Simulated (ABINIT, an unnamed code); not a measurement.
# Excitons of PbF2 (Fluorocronite): kernels and approximations, part 3 of 3

Aim: follow the lowest exciton of PbF2 (Fluorocronite) as the mesh is refined.

ABINIT 10.8.3 and the unnamed code; LDA and many-body steps on it, plane waves. Known limits of the many-body steps: not at the basis limit; exchange with frozen shells missing; no spin-orbit coupling; coarse k mesh; bindings not settled in the k mesh.

So far. Step 12 (Empty states on the mesh, 8×8×8 mesh, 29 bands): On this mesh the gap is 4.278 eV.

The database entry behind the starting cell differs from later determinations by our own check (0.1 to 0.3 % short, probably kX units), so it need not match the best structure at ambient conditions.

## (13) Denser, shifted k mesh (8×8×8)

This step: Bethe-Salpeter equation on LDA with a scissors shift, plane waves, norm-conserving pseudopotentials.

run.abi

```
acell 3*1.0 Angstrom
rprim 
  -0.000000000000 2.963660000000 2.963660000000
  2.963660000000 0.000000000000 2.963660000000
  2.963660000000 2.963660000000 -0.000000000000
ntypat 2
znucl 82 9
natom 3
typat 1 2 2
xred 
  0.000000000000 0.000000000000 0.000000000000
  0.250000000000 0.250000000000 0.250000000000
  0.750000000000 0.750000000000 0.750000000000
pp_dirpath "pseudos"
pseudos "Pb.upf, F.upf"
ecut 36
ngkpt 8 8 8
nshiftk 1
shiftk 0.11 0.21 0.31
kptopt 3
chksymbreak 0
istwfk *1
occopt 1
irdwfk 1
optdriver 99
bs_calctype 1
mbpt_sciss 2.123 eV
bs_loband 12
nband 18
bs_exchange_term 1
bs_coulomb_term 21
bs_coupling 0
bs_algorithm 2
bs_freq_mesh 0 13 0.1 eV
zcut 0.15 eV
ecuteps 3
ecutwfn 18
inclvkb 2
mdf_epsinf 3.4
irdden 1
bs_haydock_niter 300
bs_haydock_tol -0.02 0
indata_prefix "in"
outdata_prefix "out"
tmpdata_prefix "tmp"
```

Launch:

```console
> OMP_NUM_THREADS=1 mpirun -n 4 abinit run.abi > log
```

Numbers of over 12 decimals in the logs are rounded to 6 here.

The program printed:

```text
.Version 10.8.3 of ABINIT. v10.8.2 released Aug 2026.

 Symmetries : space group Fm -3 m (#225); Bravais cF (face-center cubic)
[... echo of the input left out ...]
== DATASET  1 ==================================================================
-   mpi_nproc: 4, omp_nthreads: 1 (-1 if OMP is not activated)

--- !DatasetInfo
iteration_state: {dtset: 1, }
dimensions: {natom: 3, nkpt: 512, mband: 18, nsppol: 1, nspinor: 1, nspden: 1, mpw: 1307, }
cutoff_energies: {ecut:  18.0, pawecutdg:  -1.0, }
[...]
0.1000   2.8055   0.0014   2.3628   0.0006   2.6576   0.0010
   0.2000   2.8069   0.0027   2.3634   0.0011   2.6586   0.0020
[...]
0.8000   2.8344   0.0113   2.3745   0.0045   2.6790   0.0083
   0.9000   2.8424   0.0128   2.3776   0.0051   2.6849   0.0094

== END DATASET(S) ==============================================================
================================================================================

 -outvars: echo values of variables after computation  --------
           etotal      0.0000000000E+00
            nband          18
             nkpt         512
          spgroup         225
 [... the other variables as echoed above ...]

 Calculation completed.
```

Hardware: 4 MPI ranks of Arm Neoverse N1, shared host.

Numbers from this step:

| Quantity | Value |
| --- | --- |
| direct gap of the transition levels | 6.566 eV |
| transitions in the window | 6144 |
| Coulomb term of one mesh cell | 0.4031 eV |

The ε₂ has structure finer than the step of the table below, so its rows give means over 1 eV, whole bins alone (the curve runs from 0 to 13 eV). Peaks (eV: height): BSE 6.2: 10.3, 7.4: 4.43; no electron-hole interaction 7.4: 5.68, 9.1: 4.82, 9.8: 5.14, 11.5: 2.54; Kohn-Sham, no shift 5.3: 5.69, 6.9: 4.80, 7.7: 5.10, 9.3: 2.53.

Mean over the three Cartesian directions of q; broadening 0.15 eV; transition window only. Limits: finite bands, cutoff and mesh; exchange with frozen shells missing; no spin-orbit coupling; exciton not shown settled in the k mesh. ε₂ against photon energy; means over each step:

```csv
photon energy (eV),BSE,no electron-hole interaction,"Kohn-Sham, no shift"
1,0.0107,0.00572,0.0146
2,0.0248,0.0126,0.0357
3,0.0493,0.0224,0.0815
4,0.109,0.0394,0.336
5,0.413,0.0781,3.60
6,5.96,0.257,3.28
7,3.15,3.09,4.20
8,3.88,3.46,3.24
9,2.30,4.16,2.04
10,1.17,3.53,1.10
11,1.01,1.94,0.445
12,0.398,1.31,0.287
```

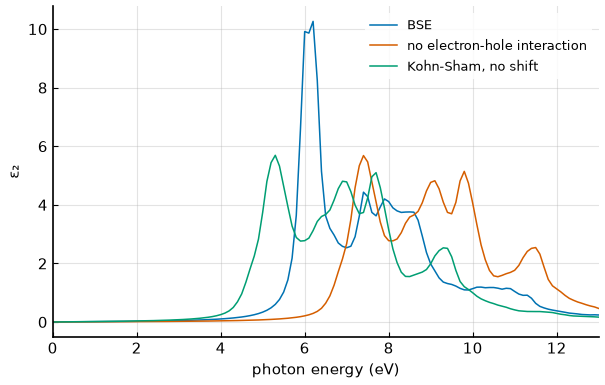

ε₂ against photon energy.

## (14) Screening cutoff above the file's

run.abi: that of step 13 with these lines changed.

```diff
@@ -16,6 +16,6 @@
 ecut 36
-ngkpt 8 8 8
+ngkpt 4 4 4
 nshiftk 1
-shiftk 0.11 0.21 0.31
-kptopt 3
+shiftk 0 0 0
+kptopt 1
 chksymbreak 0
@@ -27,17 +27,14 @@
 mbpt_sciss 2.123 eV
-bs_loband 12
-nband 18
+bs_loband 11
+nband 16
 bs_exchange_term 1
-bs_coulomb_term 21
+bs_coulomb_term 11
 bs_coupling 0
-bs_algorithm 2
-bs_freq_mesh 0 13 0.1 eV
+bs_algorithm 1
+bs_freq_mesh 0 10 0.1 eV
 zcut 0.15 eV
-ecuteps 3
+ecuteps 13.2
 ecutwfn 18
 inclvkb 2
-mdf_epsinf 3.4
-irdden 1
-bs_haydock_niter 300
-bs_haydock_tol -0.02 0
+irdscr 1
 indata_prefix "in"
```

The program printed:

```text
.Version 10.8.3 of ABINIT. v10.8.2 released Aug 2026.

 Symmetries : space group Fm -3 m (#225); Bravais cF (face-center cubic)
[... echo of the input left out ...]
== DATASET  1 ==================================================================
-   mpi_nproc: 4, omp_nthreads: 1 (-1 if OMP is not activated)

--- !DatasetInfo
iteration_state: {dtset: 1, }
dimensions: {natom: 3, nkpt: 8, mband: 16, nsppol: 1, nspinor: 1, nspden: 1, mpw: 1299, }
cutoff_energies: {ecut:  18.0, pawecutdg:  -1.0, }
electrons: {nelect:   2.80000000E+01, charge:   0.00000000E+00, occopt:   1.00000000E+00, tsmear:   1.00000000E-02, }

 Exciton: Calculation of dielectric properties by solving the Bethe-Salpeter equation
 in frequency domain and reciprocal space on a transitions basis set.
 Based on a program developed by L. Reining, V. Olevano, F. Sottile,
 S. Albrecht, and G. Onida. Incorporated in ABINIT by M. Giantomassi.

.Using double precision arithmetic ; gwpc =  8

[... cell and pseudopotentials left out ...]
--------------------------------------------------------------------------------

 ==== K-mesh for the wavefunctions ====
 Number of points in the irreducible wedge :     8
[... list of points left out ...]
 Together with 48 symmetry operations and time-reversal symmetry
 yields    64 points in the full Brillouin Zone.

 ==== Q-mesh for the screening function ====
 Number of points in the irreducible wedge :     8
[... list of points left out ...]
 Together with 48 symmetry operations and time-reversal symmetry
 yields    64 points in the full Brillouin Zone.

 vcoul_init : cutoff-mode = AUXILIARY_FUNCTION
 q-points for optical limit:   1
     1)      0.000010    0.000020    0.000030
 setmesh: FFT mesh size selected  =    24x   24x   24
[...]
average of density, n =  0.079588
 r_s =    1.4422
 omega_plasma =   27.2133 [eV]

. Writing resonant excitonic Hamiltonian on file out_BSR; file size=   0.00 [Gb].
 Direct diagonalization of the resonant excitonic Hamiltonian, Matrix size= 512
. Using LAPACK sequential version.
 Excitonic eigenvalues in eV up to n=   32
   5.72033   5.72379   5.74352   6.08634   6.09465   6.19042   6.23215   6.35207
   6.37757   6.38486   6.40345   6.43126   6.43602   6.43847   6.43882   6.44258
   6.44621   6.45552   6.45770   6.45805   6.45906   6.45979   6.46083   6.46439
   6.46558   6.48093   6.48164   6.48457   6.51488   6.51500   6.57756   6.82841

 First excitonic eigenvalue=    5.72 [eV]
 Last  excitonic eigenvalue=   12.23 [eV]

 GW  direct gap       6.55  0.00 [eV]
 EXC direct gap       5.72  0.00 [eV]
 EXC binding energy   0.83  0.00 [eV]

 Excitonic eigenvalues up to the GW energy gap [eV]
  1 (  5.72  0.00)
  2 (  5.72  0.00)
  3 (  5.74  0.00)
[...]
29 (  6.51  0.00)
 30 (  6.52  0.00)

 Macroscopic dielectric function:
 omega [eV] <KS_RPA_nlf>  <GW_RPA_nlf>  <BSE>
   0.0000   2.5794   0.0000   2.1766   0.0000   2.3825   0.0000
   0.1000   2.5798   0.0013   2.1768   0.0005   2.3828   0.0008
   0.2000   2.5811   0.0026   2.1773   0.0010   2.3836   0.0017
[...]
0.8000   2.6075   0.0108   2.1877   0.0042   2.4007   0.0069
   0.9000   2.6152   0.0123   2.1906   0.0047   2.4056   0.0079

 Writing KS-RPA macroscopic dielectric function without local fields to file: out_RPA_NLF_MDF
 Writing GW-RPA macroscopic dielectric function without local fields to file: out_GW_NLF_MDF
 Writing EXC Macroscopic dielectric function to file: out_EXC_MDF

== END DATASET(S) ==============================================================
================================================================================

 -outvars: echo values of variables after computation  --------
           etotal      0.0000000000E+00
            nband          16
             nkpt           8
          spgroup         225
 [... the other variables as echoed above ...]

 Calculation completed.
```

The run ended normally, though the input holds a fault or crude settings.

The fault put into this input: screening cutoff above the file's.

## (15) The runs together

```csv
run,mesh,transitions,broadening (eV),direct gap (eV),lowest state (eV),binding (eV),mesh cell's term (eV),tallest peak (eV),height
excitons,4×4×4,1792,0.15,6.548,5.714,0.834,0.837,9.00,6.44
triplet (no exchange term),4×4×4,1152,0.15,6.548,5.611,0.937,0.837,-,-
beyond Tamm-Dancoff,4×4×4,1152,0.15,6.548,5.720,0.828,0.837,9.00,6.64
model screening,4×4×4,1792,0.15,6.548,-,-,0.806,9.00,6.51
"denser, shifted k mesh (6×6×6)",6×6×6,6048,0.15,6.580,-,-,0.538,6.10,11.2
"denser, shifted k mesh (8×8×8)",8×8×8,6144,0.15,6.566,-,-,0.403,6.20,10.3
```

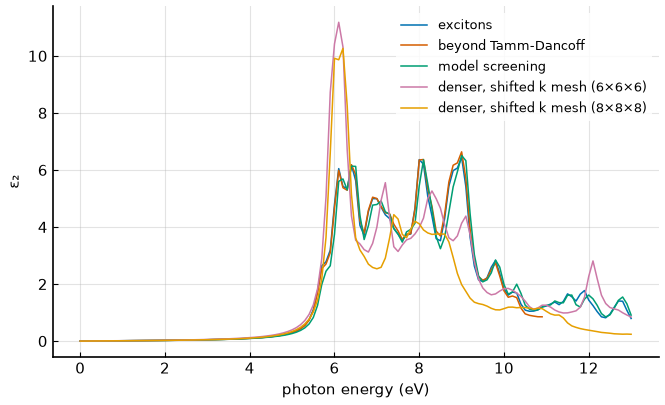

The spectra of the runs.

## (16) What came out

```json
{
 "excitons": "lowest state 5.714 eV (not settled in the k mesh)",
 "triplet (no exchange term)": "lowest state 5.611 eV (not settled in the k mesh)",
 "beyond Tamm-Dancoff": "lowest state 5.720 eV (not settled in the k mesh)",
 "model screening": "tallest peak 9.0 eV",
 "denser, shifted k mesh (6×6×6)": "tallest peak 6.1 eV",
 "denser, shifted k mesh (8×8×8)": "tallest peak 6.2 eV"
}
```

On the 4×4×4 mesh the lowest exciton lies at 5.714 eV, 0.834 eV below the direct gap; one cell of the mesh carries a screened Coulomb term of 0.84 eV, so this binding is not shown settled. Triplet (no exchange term), against «excitons (4×4×4)»: the lowest state moves by −0.102 eV (keys changed: bs_loband, nband, bs_exchange_term and bs_freq_mesh). Triplets are dark. Beyond Tamm-Dancoff, against «excitons (4×4×4)»: the lowest state moves by +0.006 eV (keys changed: bs_loband, nband, bs_coupling and bs_freq_mesh). Model screening, against «excitons (4×4×4)»: the tallest peak stays (keys changed: bs_coulomb_term, bs_algorithm, irdscr, mdf_epsinf, irdden, bs_haydock_niter and bs_haydock_tol). Denser, shifted k mesh (6×6×6), against «model screening (4×4×4)»: the tallest peak goes from 9.00 eV to 6.10 eV (keys changed: ngkpt, shiftk, kptopt and ecuteps). Denser, shifted k mesh (8×8×8), against «denser, shifted k mesh (6×6×6)»: the tallest peak goes from 6.10 eV to 6.20 eV (keys changed: ngkpt, bs_loband and the band window). For «beyond Tamm-Dancoff» the program prints the energy to 0.01 eV alone, so further digits and smaller shifts mean nothing. A rigid shift treats all transitions alike. In the G0W0 table the openings from the upper filled bands to the empty bands at the same k run from +2.14 to +2.58 eV (median +2.37), where the shift is +2.12 eV, so peaks stand off by such differences. Lines within a few meV of each other can be one level split by numerical noise, or distinct levels. Screening is static and electronic alone, and only transitions inside the band window count. The 4×4×4 mesh is coarse for this cell, which bears on the long-range parts of exchange and screening. Where an edge is built on 6p states of lead, bismuth or thallium, scalar-relativistic gaps usually stand too wide, by a few tenths to over one eV. The norm-conserving file of at least one element keeps a d shell over frozen s and p shells of the same row. Exchange with those shells is missing from the self-energy, an error of 0.3 to 0.9 eV in cases checked, whose sign depends on which edge lies on those atoms. The many-body steps are scalar-relativistic: spin-orbit coupling is not in them.

[Paths, hosts, dates, memory and timing lines, banners, echoed tables and standing remarks are left out of the program output.]

[Logs are printed without paths, hosts, clocks, repeated set-up lines and the standing remarks that a program may print on its own settings, such as how far it seeks lower states.]

[Runs of the session that timed out or met a known fault of the program may be left out.]

[Hosts, paths, dates, database ids (printed as entryN), source tags and the programs' standing remarks are cut or masked in the printed files.]

[G0W0 gaps are taken among the corrected bands and points alone; a level outside them can change the order at an edge.]

[Where the unnamed code stands beside ABINIT at settings called matched, ABINIT's density can come from a denser mesh and the files from another edition; pairs whose starting gaps differed by over 0.03 eV were left out, so agreement reads better than it is.]
